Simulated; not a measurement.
# Ni on the Si site in SiC: how the atoms around it move

Ni on the Si site in SiC, a crystal with space group P6₃mc: charge state −1, in a supercell of 108 atoms whose total spin moment was set to 1 μB. The atoms were relaxed with r²SCAN.

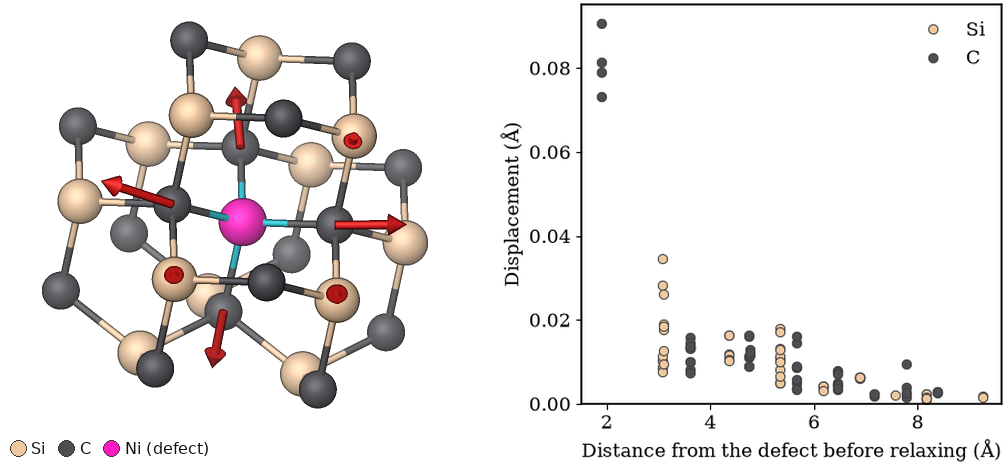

Left: the surroundings of the defect before relaxing, with arrows 17 times as long as the displacements. Right: how far each other atom moves.

The nearest neighbours of the Ni atom are four C. Their distance from it grows from 1.89 to 1.97 Å on average. The largest displacement of another atom is 0.09 Å; beyond 4.6 Å, half the shortest distance between a defect and its periodic image, no atom moves by more than 0.02 Å.

The run (relaxation of atoms, r2SCAN, spin-polarised, Si53NiC54, 108 atoms, charge -1, k-mesh 1×1×1, cutoff 500 eV) took 7.7 min on 4 threads of Intel Xeon 6975P-C (Granite Rapids), shared host.
